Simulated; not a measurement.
# PbO (model structure): convergence and level of theory in optics, part 2 of 2

Aim: to see which settings the spectrum of PbO (model structure) depends on, and what each costs. The structure is a model built here, which may or may not match a known phase.

DFT, PBE, plane-wave PAW, default files, scalar-relativistic, independent-particle optical response without local fields.

So far. Step 4 (Spin-orbit coupling): The static polarisability goes from 2.13 to 2.21 Å, the least direct gap goes from 2.50 to 2.42 eV, the onset goes from 3.43 to 3.36 eV and the strongest peak goes from 4.46 to 4.32 eV, at 10 times the base run's time. Step 5 (Open boundary along the normal): The static polarisability stays at 2.13 Å, the least direct gap stays at 2.50 eV, the onset stays at 3.43 eV and the strongest peak stays at 4.46 eV, at 2.0 times the base run's time.

**7. Settings drawn wide**

Against step 3, at the same geometry, the band count changes.

A run with unusual but legal settings.

Contents of input.yaml:

```yaml
crystal:
  lattice:
    - [4.049035144, 0.0006599935, 0.0]
    - [-0.0006475958, 4.049035146, 0.0]
    - [0.0, 0.0, 17.39]
  atoms:
    - { symbol: Pb, position: [-0.0007487753, 0.0007487753, 0.4312860252] }
    - { symbol: Pb, position: [0.4992512247, 0.5007487753, 0.5687139748] }
    - { symbol: O, position: [0.4992397753, 0.0007602247, 0.5] }
    - { symbol: O, position: [0.9992397753, 0.5007602247, 0.5] }
kpoints:
  mp_grid: { grid: [7, 7, 1] }
scf:
  occupations: { method: fixed }
  n_extra_bands: 1
hamiltonian:
  xc: pbe
  pseudopotentials: { kind: paw }
output:
  optics:
    e_range: [0, 15]
    de: 0.05
    sigma: 0.1
    nscf_kmesh: { grid: [12, 12, 1] }
    bands: { spectra_wanted_up_to: 15 }
```

On the command line:

```sh
> dft run input.yaml --threads 4 --pin off --max-ram 8192MiB --backend cpu --events-out ev --progress --plain --runs-dir out
```

Numbers of over 12 decimals in the logs are rounded to 6 here.

What it wrote:

```text
[...]
Crystal: 4 atoms, lattice volume = 285.104 Å³
Basis set: ecut = 420 eV, 5587 PW (Γ)
Bands: 21, of which v1, the nominal top of the filled ones, is band 20 counted from 1 (19 counted from 0)
[...]
k-points: 10 of 49
[...]
SCF 1 converged in 9 iterations: F = -24947.090651 eV  dr2 = 2.58e-13
[...]
SCF converged after 9 iterations
Free energy (F): -24947.090651 eV
[...]
Fermi energy:    -1.007064 eV
[...]
(head of the table of spectra)
# eps_inf(xx yy zz) = 2.538384 2.538384 2.229658
# eps_inf_bands = all
# eps_inf_summed_bands(xx yy zz) = 2.478909 2.478909 2.166709
# eps_inf_completed(xx yy zz) = 2.538384 2.538384 2.229658
# k_sum = mesh_cells
# eps2_relative_error = 0.0012
# eps_inf_relative_error = 0.0042
# f_sum_n_eff(xx yy zz) = 21.584615 21.584615 21.115296 of n_electrons = 40.000000
# f_sum_n_eff_momentum_only(xx yy zz) = 15.645561 15.645561 15.417639
# n_bands = 81
# n_bands_set_by = photon_energy
# valid_up_to_ev = 20.920739
# evaluated_top_ev = 41.700000
# all_electron_strengths = true
# band_completion = completed
# lanczos_steps = 8
# wanted_up_to_ev = 15.000000
# change_inside_cells = 0.0008 (estimated)
```

Run time: 14 s. Hardware: 4 threads of Intel Xeon 6975P-C (Granite Rapids), shared host; peak memory 1.5 GiB; 53 s of CPU time.

This step gave:

| Item | Value |
| --- | --- |
| onset (0.5 % absorbance, or the direct gap if higher) | 3.428 eV |
| peak absorbance | 14.96 % |
| bands summed | 81 |
| spectra valid up to | 20.92 eV |
| program's estimate of the k-sum error in Im epsilon | 0.12 % |
| electrons in the f-sum | 21.58 |

The absorbance of the free sheet has structure finer than the step of the table below, so its rows give means over 0.5 eV, whole bins alone (the curve runs from 0 to 15 eV). Peaks (eV: height): base run 4.15: 14.1, 4.45: 14.9, 5.05: 8.78, 5.60: 10.7, 6.30: 12.4, 7.10: 10.5, 8.35: 7.42; settings drawn wide 4.15: 14.1, 4.45: 14.9, 5.05: 8.78, 5.60: 10.7, 6.30: 12.4, 7.10: 10.5, 8.35: 7.42.

The runs together. The absorbance of the free sheet by photon energy; means over each step:

```csv
photon energy (eV),base run (%),settings drawn wide (%)
2.5,9.9e-5,9.9e-5
3.0,0.0138,0.0138
3.5,3.26,3.26
4.0,11.1,11.1
4.5,10.7,10.7
5.0,7.26,7.26
5.5,8.70,8.70
6.0,9.63,9.63
6.5,10.8,10.8
7.0,9.85,9.85
7.5,7.91,7.91
8.0,4.79,4.79
8.5,5.54,5.54
9.0,3.46,3.46
9.5,5.82,5.82
10.0,5.08,5.08
10.5,5.21,5.21
11.0,4.82,4.82
11.5,3.50,3.50
12.0,3.76,3.76
12.5,3.40,3.40
13.0,3.66,3.66
13.5,3.50,3.50
14.0,4.26,4.26
14.5,4.08,4.08
```

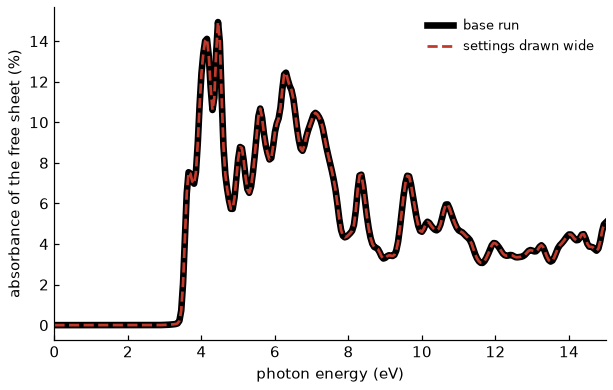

Absorbance of the free sheet against photon energy.

The static polarisability stays at 2.13 Å, the least direct gap stays at 2.50 eV, the onset stays at 3.43 eV and the strongest peak stays at 4.46 eV, at about the same cost.

**8. Uniaxial strain, x +4.0 %**

How does the response follow a deformation of the cell?

input.yaml, the sections that differ from step 7:

```yaml
crystal:
  lattice:
    - [4.2109965498, 0.0006599935, 0.0]
    - [-0.0006734996, 4.049035146, 0.0]
    - [0.0, 0.0, 17.39]
  atoms:
    - { symbol: Pb, position: [-0.0007487753, 0.0007487753, 0.4312860252] }
    - { symbol: Pb, position: [0.4992512247, 0.5007487753, 0.5687139748] }
    - { symbol: O, position: [0.4992397753, 0.0007602247, 0.5] }
    - { symbol: O, position: [0.9992397753, 0.5007602247, 0.5] }
kpoints:
  mp_grid: { grid: [6, 7, 1] }
scf:
  occupations: { method: fixed }
# hamiltonian, output: as in step 7
```

What it wrote:

```text
[...]
Crystal: 4 atoms, lattice volume = 296.508 Å³
Basis set: ecut = 420 eV, 5769 PW (Γ)
Bands: 24, of which v1, the nominal top of the filled ones, is band 20 counted from 1 (19 counted from 0)
[...]
k-points: 22 of 42
[...]
SCF 1 converged in 9 iterations: F = -24947.047629 eV  dr2 = 9.24e-13
[...]
SCF converged after 9 iterations
Free energy (F): -24947.047629 eV
[...]
Fermi energy:    -1.077933 eV
[...]
(head of the table of spectra)
# eps_inf(xx yy zz) = 2.537269 2.567610 2.221145
# eps_inf_bands = all
# eps_inf_summed_bands(xx yy zz) = 2.479236 2.509712 2.160076
# eps_inf_completed(xx yy zz) = 2.537269 2.567610 2.221145
# k_sum = mesh_cells
# eps2_relative_error = 0.0014
# eps_inf_relative_error = 0.0042
# f_sum_n_eff(xx yy zz) = 21.448895 21.484014 21.036504 of n_electrons = 40.000000
# f_sum_n_eff_momentum_only(xx yy zz) = 15.575674 15.662552 15.427726
# n_bands = 83
# n_bands_set_by = photon_energy
# valid_up_to_ev = 20.928296
# evaluated_top_ev = 41.600000
# all_electron_strengths = true
# band_completion = completed
# lanczos_steps = 8
# wanted_up_to_ev = 15.000000
# change_inside_cells = 0.0009 (estimated)
```

The job ended after 35 s (4 threads; peak memory 2.5 GiB; 2.3 min of CPU time).

Numbers from this step:

```
static polarisability along x                         : 2.127 Å
onset (0.5 % absorbance, or the direct gap if higher) : 3.216 eV
strongest absorbance peak                             : 4.373 eV
peak absorbance                                       : 13.61 %
least direct gap on the mesh                          : 2.363 eV
bands summed                                          : 83
spectra valid up to                                   : 20.93 eV
program's estimate of the k-sum error in Im epsilon   : 0.14 %
electrons in the f-sum                                : 21.45
```

The atoms keep their fractional positions in the strained cell; they aren't relaxed.

The static polarisability stays at 2.13 Å, the least direct gap goes from 2.50 to 2.36 eV, the onset goes from 3.43 to 3.22 eV and the strongest peak goes from 4.46 to 4.37 eV, at 2.6 times the base run's time.

**9. Cost and result**

Missteps, static runs and runs along another axis are left out of this table.

Times are for 4 threads of Intel Xeon 6975P-C (Granite Rapids), shared host. The series side by side:

```csv
no.,run,static polarisability along x (Å),"onset (0.5 % absorbance, or the direct gap if higher) (eV)",least direct gap on the mesh (eV),strongest absorbance peak (eV),time,memory (GiB)
1,spectrum,2.129,3.428,2.501,4.456,14 s,1.5
2,spin-orbit coupling,2.210,3.355,2.422,4.316,2.4 min,3.2
3,open boundary along the normal,2.129,3.429,2.501,4.456,28 s,2.2
4,settings drawn wide,2.129,3.428,2.501,4.456,14 s,1.5
5,"uniaxial strain, x +4.0 %",2.127,3.216,2.363,4.373,35 s,2.5
```

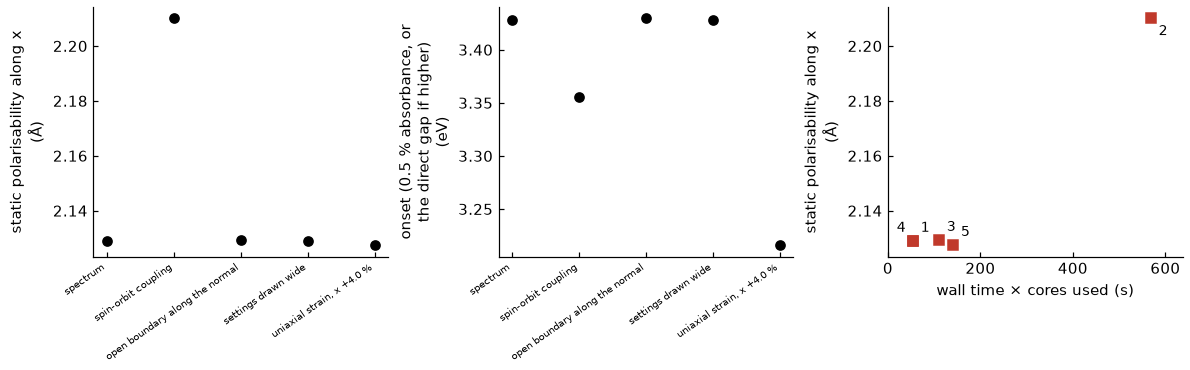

The series as plots; the last panel sets the first result against cost, with the runs numbered as in the table.

**10. Summary of results**

- static polarisability along x: 2.13 Å
- onset (0.5 % absorbance, or the direct gap if higher): 3.43 eV
- strongest absorbance peak: 4.46 eV
- peak absorbance: 15.0 %

In words: The static polarisability, missteps apart, moves most in “spin-orbit coupling” (+4 %). It changes by under 1 % in “uniaxial strain, x +4.0 %”, “open boundary along the normal” and “settings drawn wide”. The absorbance passes 0.5 % only at 3.43 eV, 0.93 eV above the least direct gap: the lowest transitions are weak or forbidden for this polarisation, or few states take part. Across the runs of step 9 the static polarisability along x runs from 2.13 Å (uniaxial strain, x +4.0 %) to 2.21 Å (spin-orbit coupling), while the wall time spans a factor of 10. Excitons and phonon-assisted transitions are missing, and so are local fields; PBE gaps are as a rule too small, which pulls the onset down and the polarisability up, while the missing spin-orbit coupling works the other way with such heavy atoms. In the base run ε includes the program's bounded estimate of what the bands above those summed add. Spin-orbit coupling is left out of the base run although heavy atoms are present. In the base run the cell is 17.4 Å high, and the in-plane polarisability is (ε − 1) times that height over 4π; a run in another cell uses its own height.

[Logs are printed without paths, hosts, clocks, repeated set-up lines and the standing remarks that a program may print on its own settings, such as how far it seeks lower states.]

[Hosts, paths, dates, database ids (printed as entryN), source tags and the programs' standing remarks are cut or masked in the printed files.]
